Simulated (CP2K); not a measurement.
Consider Al (slab).

```
CELL_PARAMETERS angstrom
2.82708 0.00000 0.00000
-1.41354 2.44832 0.00000
0.00000 0.00000 31.07549
ATOMIC_POSITIONS crystal
Al 0.33333 0.66667 0.24135
Al 0.00000 0.00000 0.31525
Al 0.66667 0.33333 0.38915
Al 0.00000 0.00000 0.46305
Al 0.33333 0.66667 0.53695
Al 0.00000 0.00000 0.61085
Al 0.66667 0.33333 0.68475
Al 0.00000 0.00000 0.75865
```

Level of theory: Kohn-Sham DFT of a periodic cell, PBE, GTH-PBE with UZH-TZVP basis (CP2K 2026.2).

> Predict the valence pseudo-density and electron localisation function between the atoms.

Al–Al (2.83 Å): the density is about 0.21 e/Å³ at the midpoint; the ELF peaks at about 0.60 between the atoms.

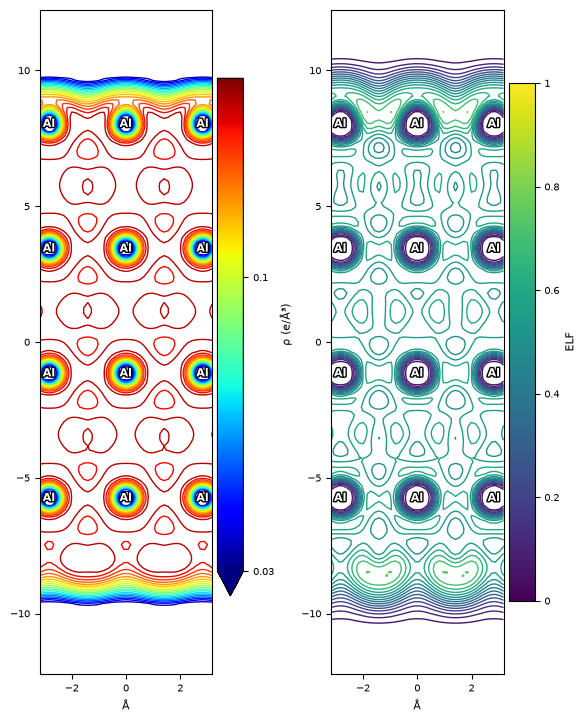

Computed valence pseudo-density and electron localisation function on the (100) plane of the calculation cell, a cut from vacuum to vacuum, in this order. Atoms just off the plane (Al, 0.8 Å away) can leave unmarked features too.

In a pseudopotential calculation such maps are meaningful between the atoms, not at the nuclei.

Cost: the CP2K run behind this needed 1.9 min of wall time on 2 MPI ranks of Arm Neoverse V1. The command was `OMP_NUM_THREADS=1 mpirun -n 2 cp2k.psmp -i al_workfunction.inp -o al_workfunction.out`. The host was shared, so the time is rough.
